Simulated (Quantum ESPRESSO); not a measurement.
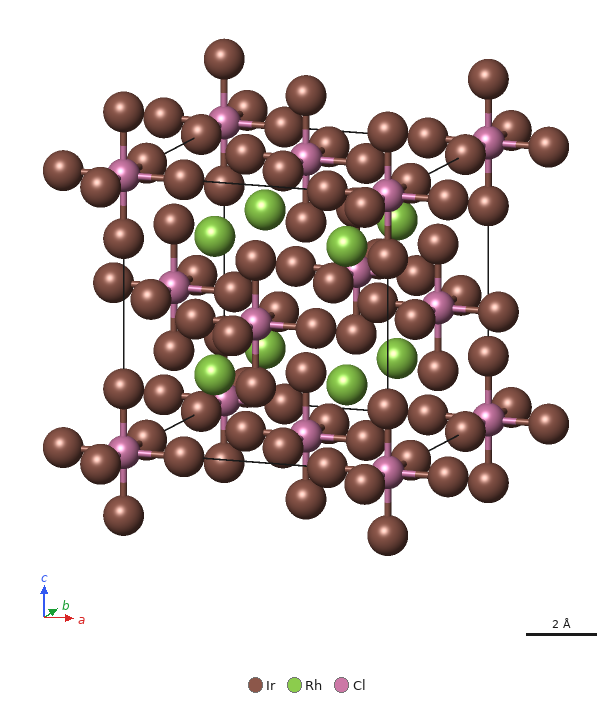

Figure 1. The structure (ball-and-stick view of the cell 4 times as large as that of the calculation, set on its symmetry axes, seen slightly off an axis). An atom can appear more than once, as a periodic image.

Ir6Rh2Cl: fields calculation (part 1 of 2)

- system: Ir6Rh2Cl (Fm-3m, 9 atoms in the cell)
- method: Kohn-Sham DFT of a periodic cell, LDA, GBRV 1.5 LDA, no spin polarisation (Quantum ESPRESSO 7.5)

The structure was made by swapping elements on the sites of another compound; it need not be a known phase.

The program's output:
```
This program is part of the open-source Quantum ESPRESSO suite
     for quantum simulation of materials; please cite
         "P. Giannozzi et al., J. Phys.:Condens. Matter 21 395502 (2009);
         "P. Giannozzi et al., J. Phys.:Condens. Matter 29 465901 (2017);
         "P. Giannozzi et al., J. Chem. Phys. 152 154105 (2020);
          URL
     in publications or presentations arising from this work. More details at

     Message from routine setup:
     using ibrav=0 with symmetry is DISCOURAGED, use correct ibrav instead

     G-vector sticks info
     --------------------
     sticks:   dense  smooth     PW     G-vecs:    dense   smooth      PW
     Sum        2917    1459    421               103979    36685    5769

     Using Slab Decomposition

     bravais-lattice index     =            0
     lattice parameter (alat)  =      10.8433  a.u.
     unit-cell volume          =     901.5094 (a.u.)^3
     number of atoms/cell      =            9
     number of atomic types    =            3
     number of electrons       =       127.00
     number of Kohn-Sham states=           81
     kinetic-energy cutoff     =      45.0000  Ry
     charge density cutoff     =     360.0000  Ry
     scf convergence threshold =      1.8E-09
     mixing beta               =       0.5000
     number of iterations used =            8  plain     mixing
     Exchange-correlation=  SLA  PZ   NOGX NOGC
                           (   1   1   0   0   0   0   0)

     celldm(1)=  10.843307  celldm(2)=   0.000000  celldm(3)=   0.000000
     celldm(4)=   0.000000  celldm(5)=   0.000000  celldm(6)=   0.000000

     crystal axes: (cart. coord. in units of alat)
               a(1) = (   0.000000   0.707107   0.707107 )
               a(2) = (   0.707107   0.000000   0.707107 )
               a(3) = (   0.707107   0.707107   0.000000 )

     reciprocal axes: (cart. coord. in units 2 pi/alat)
               b(1) = ( -0.707107  0.707107  0.707107 )
               b(2) = (  0.707107 -0.707107  0.707107 )
               b(3) = (  0.707107  0.707107 -0.707107 )

     PseudoPot. # 1 for Ir read from file:
     ir_lda_v1.2.uspp.F.UPF
     Pseudo is Ultrasoft + core correction, Zval = 15.0
     Generated by new atomic code, or converted to UPF format
     Using radial grid of  983 points,  7 beta functions with:
                l(1) =   0
                l(2) =   0
                l(3) =   1
                l(4) =   1
                l(5) =   1
                l(6) =   2
                l(7) =   2
     Q(r) pseudized with  8 coefficients,  rinner =    1.400   1.400   1.400
                                                       1.400   1.400

     PseudoPot. # 2 for Rh read from file:
     rh_lda_v1.4.uspp.F.UPF
     Pseudo is Ultrasoft + core correction, Zval = 15.0
     Generated by new atomic code, or converted to UPF format
     Using radial grid of  969 points,  7 beta functions with:
                l(1) =   0
                l(2) =   0
                l(3) =   1
                l(4) =   1
                l(5) =   2
                l(6) =   2
                l(7) =   2
     Q(r) pseudized with  8 coefficients,  rinner =    1.200   1.200   1.200
                                                       1.200   1.200

     PseudoPot. # 3 for Cl read from file:
     cl_lda_v1.4.uspp.F.UPF
     Pseudo is Ultrasoft + core correction, Zval =  7.0
     Generated by new atomic code, or converted to UPF format
     Using radial grid of  909 points,  6 beta functions with:
                l(1) =   0
                l(2) =   0
                l(3) =   1
                l(4) =   1
                l(5) =   2
                l(6) =   2
     Q(r) pseudized with  8 coefficients,  rinner =    1.300   1.300   1.300
                                                       1.300   1.300

     atomic species   valence    mass     pseudopotential
     Ir               15.00   192.21700     Ir( 1.00)
     Rh               15.00   102.90550     Rh( 1.00)
     Cl                7.00    35.45000     Cl( 1.00)

     48 Sym. Ops., with inversion, found

   Cartesian axes

     site n.     atom                  positions (alat units)
         1        Ir     tau(   1) = (   0.3231496   0.7071068   0.7071068  )
         2        Ir     tau(   2) = (   1.0910640   0.7071068   0.7071068  )
         3        Ir     tau(   3) = (   0.7071068   0.3231496   0.7071068  )
         4        Ir     tau(   4) = (   0.7071068   1.0910640   0.7071068  )
         5        Ir     tau(   5) = (   0.7071068   0.7071068   0.3231496  )
         6        Ir     tau(   6) = (   0.7071068   0.7071068   1.0910640  )
         7        Rh     tau(   7) = (   0.3535534   0.3535534   0.3535534  )
         8        Rh     tau(   8) = (   1.0606602   1.0606602   1.0606602  )
         9        Cl     tau(   9) = (   0.0000000   0.0000000   0.0000000  )

     number of k points=    16  Fermi-Dirac smearing, width (Ry)=  0.0073
                       cart. coord. in units 2pi/alat
        k(    1) = (   0.0000000   0.0000000   0.0000000), wk =   0.0092593
        k(    2) = (   0.1178511   0.1178511  -0.1178511), wk =   0.0740741
        k(    3) = (   0.2357023   0.2357023  -0.2357023), wk =   0.0740741
        k(    4) = (  -0.3535534  -0.3535534   0.3535534), wk =   0.0370370
        k(    5) = (   0.2357023   0.0000000  -0.0000000), wk =   0.0555556
        k(    6) = (   0.3535534   0.1178511  -0.1178511), wk =   0.2222222
        k(    7) = (  -0.2357023  -0.4714045   0.4714045), wk =   0.2222222
        k(    8) = (  -0.1178511  -0.3535534   0.3535534), wk =   0.2222222
        k(    9) = (   0.0000000  -0.2357023   0.2357023), wk =   0.1111111
        k(   10) = (   0.4714045   0.0000000  -0.0000000), wk =   0.0555556
        k(   11) = (  -0.1178511  -0.5892557   0.5892557), wk =   0.2222222
        k(   12) = (  -0.0000000  -0.4714045   0.4714045), wk =   0.1111111
        k(   13) = (  -0.7071068   0.0000000   0.0000000), wk =   0.0277778
        k(   14) = (  -0.2357023  -0.4714045   0.7071068), wk =   0.2222222
        k(   15) = (  -0.1178511  -0.3535534   0.5892557), wk =   0.2222222
        k(   16) = (  -0.7071068   0.2357023   0.0000000), wk =   0.1111111

     Dense  grid:   103979 G-vectors     FFT dimensions: (  72,  72,  72)

     Smooth grid:    36685 G-vectors     FFT dimensions: (  48,  48,  48)

     Initial potential from superposition of free atoms

     starting charge     122.9997, renormalised to     127.0000

     negative rho (up, down):  2.299E+00 0.000E+00
     Starting wfcs are  100 randomized atomic wfcs

     Self-consistent Calculation

     iteration #  1     ecut=    45.00 Ry     beta= 0.50
     Davidson diagonalization with overlap
     ethr =  1.00E-02,  avg # of iterations =  2.7

     negative rho (up, down):  1.993E+00 0.000E+00

     total energy              =   -1462.73442577 Ry
     estimated scf accuracy    <       8.22089271 Ry

     iteration #  2     ecut=    45.00 Ry     beta= 0.50
     Davidson diagonalization with overlap
     ethr =  6.47E-03,  avg # of iterations =  2.2

     negative rho (up, down):  2.044E+00 0.000E+00

     total energy              =   -1460.15066802 Ry
     estimated scf accuracy    <      41.50924267 Ry

     iteration #  3     ecut=    45.00 Ry     beta= 0.50
     Davidson diagonalization with overlap
     ethr =  6.47E-03,  avg # of iterations =  2.0

     negative rho (up, down):  2.022E+00 0.000E+00

     total energy              =   -1465.44818231 Ry
     estimated scf accuracy    <       4.06633621 Ry

     iteration #  4     ecut=    45.00 Ry     beta= 0.50
     Davidson diagonalization with overlap
     ethr =  3.20E-03,  avg # of iterations =  1.1

     negative rho (up, down):  2.012E+00 0.000E+00

     total energy              =   -1465.69825421 Ry
     estimated scf accuracy    <       0.23895070 Ry

     iteration #  5     ecut=    45.00 Ry     beta= 0.50
     Davidson diagonalization with overlap
     ethr =  1.88E-04,  avg # of iterations =  2.9

     negative rho (up, down):  2.003E+00 0.000E+00

     total energy              =   -1465.71137676 Ry
     estimated scf accuracy    <       0.02496966 Ry

     iteration #  6     ecut=    45.00 Ry     beta= 0.50
     Davidson diagonalization with overlap
     ethr =  1.97E-05,  avg # of iterations =  7.1

     negative rho (up, down):  2.003E+00 0.000E+00

     total energy              =   -1465.71433330 Ry
     estimated scf accuracy    <       0.00450196 Ry

     iteration #  7     ecut=    45.00 Ry     beta= 0.50
     Davidson diagonalization with overlap
     ethr =  3.54E-06,  avg # of iterations =  5.2

     negative rho (up, down):  2.002E+00 0.000E+00

     total energy              =   -1465.71471478 Ry
     estimated scf accuracy    <       0.00221616 Ry

     iteration #  8     ecut=    45.00 Ry     beta= 0.50
     Davidson diagonalization with overlap
     ethr =  1.75E-06,  avg # of iterations =  2.5

     negative rho (up, down):  2.002E+00 0.000E+00

     total energy              =   -1465.71509540 Ry
     estimated scf accuracy    <       0.00175687 Ry

     iteration #  9     ecut=    45.00 Ry     beta= 0.50
     Davidson diagonalization with overlap
     ethr =  1.38E-06,  avg # of iterations =  1.0

     negative rho (up, down):  2.002E+00 0.000E+00

     total energy              =   -1465.71516708 Ry
     estimated scf accuracy    <       0.00010091 Ry

     iteration # 10     ecut=    45.00 Ry     beta= 0.50
     Davidson diagonalization with overlap
     ethr =  7.95E-08,  avg # of iterations =  3.8

     negative rho (up, down):  2.003E+00 0.000E+00

     total energy              =   -1465.71517512 Ry
     estimated scf accuracy    <       0.00000867 Ry

     iteration # 11     ecut=    45.00 Ry     beta= 0.50
     Davidson diagonalization with overlap
     ethr =  6.82E-09,  avg # of iterations =  5.6

     negative rho (up, down):  2.003E+00 0.000E+00

     total energy              =   -1465.71517731 Ry
     estimated scf accuracy    <       0.00000005 Ry

     iteration # 12     ecut=    45.00 Ry     beta= 0.50
     Davidson diagonalization with overlap
     ethr =  3.94E-11,  avg # of iterations =  4.0

     negative rho (up, down):  2.003E+00 0.000E+00

     total energy              =   -1465.71517728 Ry
     estimated scf accuracy    <       0.00000040 Ry

     iteration # 13     ecut=    45.00 Ry     beta= 0.50
     Davidson diagonalization with overlap
     ethr =  3.94E-11,  avg # of iterations =  2.2

     negative rho (up, down):  2.003E+00 0.000E+00

     total energy              =   -1465.71517732 Ry
     estimated scf accuracy    <       0.00000004 Ry

     iteration # 14     ecut=    45.00 Ry     beta= 0.50
     Davidson diagonalization with overlap
     ethr =  3.07E-11,  avg # of iterations =  1.0

     negative rho (up, down):  2.003E+00 0.000E+00

     total energy              =   -1465.71517732 Ry
     estimated scf accuracy    <       0.00000001 Ry

     iteration # 15     ecut=    45.00 Ry     beta= 0.50
     Davidson diagonalization with overlap
     ethr =  1.16E-11,  avg # of iterations =  1.0

     negative rho (up, down):  2.003E+00 0.000E+00

     End of self-consistent calculation

          k = 0.0000 0.0000 0.0000 (  4645 PWs)   bands (ev):

   -30.3125 -29.7138 -29.7138 -29.7138 -29.3541 -29.3541 -28.8656 -28.8656
   -28.8656 -28.6228 -28.6228 -28.6228 -28.6093 -28.6093 -28.6093 -28.4459
   -28.4459 -28.4459 -25.2428 -25.2428 -25.2428 -25.2426 -25.2426 -25.2426
    -2.8108   6.7904   6.7904   6.7904  12.2438  12.9189  12.9189  12.9189
    14.3329  14.5771  14.5771  15.3036  15.3036  15.3036  16.7454  16.7454
    16.7454  17.1342  17.1342  17.1967  17.1967  17.1967  17.8168  18.0475
    18.0475  20.1339  20.1339  20.1339  20.2646  20.2646  20.2646  20.3643
    20.3643  20.8542  20.8542  20.8542  20.8550  20.8550  20.8550  21.1741
    21.1741  21.1741  21.2066  21.2066  21.4440  21.5378  21.5378  21.5378
    25.3340  25.3340  25.3340  27.0823  27.0823  27.0823  27.4410  27.5641
    27.5641

          k = 0.1179 0.1179-0.1179 (  4606 PWs)   bands (ev):

   -30.3031 -29.7206 -29.7060 -29.7060 -29.3594 -29.3594 -28.8597 -28.8592
   -28.8592 -28.6303 -28.6245 -28.6245 -28.6112 -28.6112 -28.6051 -28.4516
   -28.4516 -28.4502 -25.2446 -25.2445 -25.2432 -25.2432 -25.2430 -25.2430
    -2.7958   6.7673   6.8378   6.8378  12.4798  12.9791  13.0075  13.0075
    14.4600  14.7280  14.7280  15.3180  15.4027  15.4027  16.6910  16.6910
    16.9003  17.0202  17.0202  17.1323  17.3092  17.3092  17.5627  18.0762
    18.0762  19.1048  19.1048  19.4683  19.6726  19.6726  19.9534  20.0581
    20.0581  20.3038  20.3038  20.3642  20.8171  20.9430  21.0039  21.0039
    21.2730  21.2730  21.3520  21.9479  21.9479  21.9702  22.3549  22.3549
    25.4501  25.4501  25.8735  26.7348  27.1727  27.1727  27.9306  27.9952
    27.9952

          k = 0.2357 0.2357-0.2357 (  4609 PWs)   bands (ev):

   -30.2836 -29.7351 -29.6896 -29.6896 -29.3709 -29.3709 -28.8465 -28.8450
   -28.8450 -28.6465 -28.6372 -28.6372 -28.6063 -28.6063 -28.5959 -28.4639
   -28.4639 -28.4595 -25.2485 -25.2484 -25.2441 -25.2441 -25.2440 -25.2440
    -2.7656   6.7215   6.9354   6.9354  13.0143  13.1958  13.1958  13.2277
    14.6257  15.1529  15.1529  15.3674  15.5946  15.5946  16.6728  16.6728
    16.7895  16.7895  16.9343  17.0592  17.2926  17.4737  17.4737  17.7932
    17.7932  18.2603  18.2603  18.4260  18.6487  18.6487  18.7644  19.7010
    19.7010  20.0122  20.0122  20.1543  20.7061  20.8887  20.9060  20.9060
    21.0642  21.0642  21.3071  22.1339  22.5965  22.5965  23.3092  23.3092
    25.9282  25.9282  26.1476  26.4182  27.5714  27.5714  28.3993  28.3993
    29.3259

          k =-0.3536-0.3536 0.3536 (  4584 PWs)   bands (ev):

   -30.2733 -29.7428 -29.6809 -29.6809 -29.3772 -29.3772 -28.8391 -28.8369
   -28.8369 -28.6554 -28.6455 -28.6455 -28.6023 -28.6023 -28.5909 -28.4705
   -28.4705 -28.4647 -25.2505 -25.2502 -25.2445 -25.2445 -25.2445 -25.2445
    -2.7504   6.6987   6.9857   6.9857  13.1273  13.2962  13.2962  13.8600
    14.3502  15.4498  15.5180  15.5180  15.6798  15.6798  16.5713  16.6406
    16.6406  16.8091  16.8091  17.1048  17.1048  17.1099  17.4682  17.4682
    17.5701  18.0296  18.1533  18.2146  18.2146  18.4826  18.4826  19.4208
    19.4208  19.7171  19.8180  19.8180  20.8932  20.9086  20.9103  20.9103
    20.9592  20.9592  21.2943  22.0888  22.7865  22.7865  23.6172  23.6172
    26.0774  26.4024  26.6875  26.6875  27.0656  27.0656  28.9609  28.9609
    29.9797

          k = 0.2357 0.0000-0.0000 (  4605 PWs)   bands (ev):

   -30.3000 -29.7107 -29.7107 -29.7083 -29.3680 -29.3541 -28.8642 -28.8538
   -28.8538 -28.6290 -28.6245 -28.6245 -28.6110 -28.6110 -28.6100 -28.4564
   -28.4564 -28.4459 -25.2449 -25.2443 -25.2438 -25.2438 -25.2433 -25.2433
    -2.7910   6.8209   6.8209   6.8281  12.5580  12.9777  13.0520  13.0520
    14.5172  14.6955  14.8420  15.3671  15.4241  15.4241  16.6782  16.6965
    16.6965  16.8970  17.0468  17.1584  17.3729  17.3729  17.6427  17.9438
    18.2166  18.9956  18.9956  19.2504  19.4384  19.4384  19.7336  19.9560
    20.0235  20.0235  20.4408  20.5325  20.8282  20.9140  20.9806  20.9806
    21.1985  21.2147  21.4241  21.6173  21.6173  22.1493  22.7743  22.7743
    25.0771  26.2195  26.2195  26.6577  27.0669  27.4584  27.4584  27.9662
    28.4224

          k = 0.3536 0.1179-0.1179 (  4614 PWs)   bands (ev):

   -30.2838 -29.7221 -29.7013 -29.6916 -29.3811 -29.3596 -28.8572 -28.8405
   -28.8402 -28.6428 -28.6331 -28.6254 -28.6129 -28.6115 -28.6029 -28.4683
   -28.4675 -28.4511 -25.2479 -25.2472 -25.2448 -25.2445 -25.2444 -25.2442
    -2.7662   6.7866   6.8844   6.9290  13.0350  13.1072  13.2270  13.2289
    14.7476  14.9192  15.2294  15.4008  15.5945  15.6052  16.2729  16.6216
    16.6416  16.9082  17.0124  17.1934  17.2630  17.5718  17.6450  17.8916
    17.9832  18.1922  18.3952  18.4333  18.6029  18.6382  18.8896  19.5678
    19.8192  19.9025  19.9989  20.3645  20.6702  20.7094  20.8476  20.9584
    21.0884  21.1011  21.3052  21.4270  21.9805  23.1191  23.4663  23.6760
    25.0282  26.4312  26.6442  26.8783  27.5507  27.6759  27.8068  29.0145
    29.2339

          k =-0.2357-0.4714 0.4714 (  4600 PWs)   bands (ev):

   -30.2702 -29.7325 -29.6863 -29.6841 -29.3853 -29.3712 -28.8440 -28.8328
   -28.8316 -28.6512 -28.6413 -28.6386 -28.6101 -28.6060 -28.5971 -28.4757
   -28.4728 -28.4620 -25.2501 -25.2496 -25.2457 -25.2453 -25.2453 -25.2446
    -2.7461   6.7564   6.9675   6.9819  13.1911  13.3216  13.3717  13.8741
    14.6002  15.2899  15.4629  15.6276  15.6394  15.7630  16.1526  16.6145
    16.7138  16.8281  16.8392  16.9050  17.0885  17.3213  17.3800  17.5946
    17.7986  17.8275  18.0178  18.1656  18.2453  18.4771  18.6030  19.2416
    19.4023  19.7132  19.8706  19.8758  20.6133  20.6280  20.7487  20.8388
    20.9436  21.0246  21.2397  21.5976  22.2365  23.1667  24.2125  24.2539
    25.2302  26.2124  26.6984  27.2711  27.4081  28.0192  28.9830  28.9945
    30.5199

          k =-0.1179-0.3536 0.3536 (  4597 PWs)   bands (ev):
```

Run time: the Quantum ESPRESSO run behind this (9 atoms in its input) took 3 min (wall time) on one thread of Intel Xeon 6975P-C (Granite Rapids). The host was shared, so the time is rough.
